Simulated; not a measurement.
The coordinates of a crystal:

```
Sc Ni Si
1.0
     3.72000    0.00000    0.00000
     0.00000    3.72000    0.00000
     0.00000    0.00000    9.50000
Sc Ni Si
2 4 4
Cartesian
  0.0000 0.0000 0.0000
  1.8600 1.8600 4.7500
  0.0000 1.8600 2.3750
  1.8600 0.0000 2.3750
  1.8600 0.0000 7.1250
  0.0000 1.8600 7.1250
  0.0000 0.0000 3.5625
  1.8600 1.8600 1.1875
  1.8600 1.8600 8.3125
  0.0000 0.0000 5.9375
```

> What would you see if this were drawn?

The formula is ScSi2Ni2. The atoms follow space group I4/mmm (No. 139); the Bravais lattice is body-centred tetragonal. It belongs to the family called ThCr₂Si₂ type. In the cell are 2 Sc, 4 Si, 4 Ni, which makes 2 formula units. The neighbours of Sc are ten Si and eight Ni (2.89 to 3.56 Å to Si, 3.02 Å to Ni). Each Si has five Sc, four Ni and one Si (2.89 to 3.56 Å to Sc, 2.21 Å to Ni, 2.38 Å to Si). Not all metal-metal contacts are counted. The bonds build a three-dimensional framework.

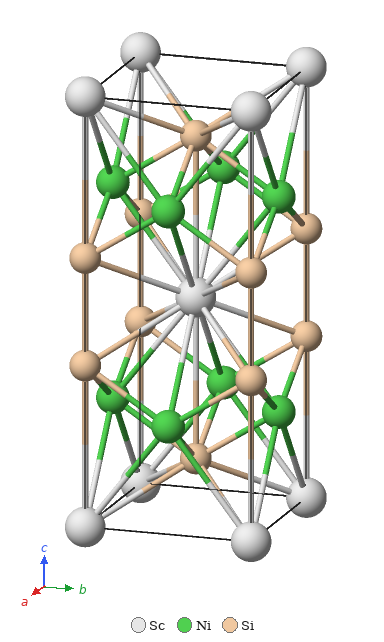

The image is a ball-and-stick drawing of a crystal, viewed slightly off an axis. Thin lines show the conventional unit cell, with boundary atoms drawn in all their periodic places.

Source of the structure: a structure as deposited in the Crystallography Open Database. Earlier steps of the study may have refined or changed the cell and positions. It went into a calculation with the program.

At this level of theory the cell isn't at rest (compressed, at 6 GPa and forces up to 1.1 eV/Å), so its distances can differ from those at equilibrium, the more so the softer the solid.

The run behind this (5 atoms in its input) needed 11 s of wall time on 4 threads of Intel Xeon 6975P-C (Granite Rapids), with a peak memory of 0.76 GiB. The command was `dft run input.yaml --threads 4 --pin off --max-ram 9216MiB --backend cpu --events-out ev --progress --plain --runs-dir out`. The host was shared, and the program was a development build.
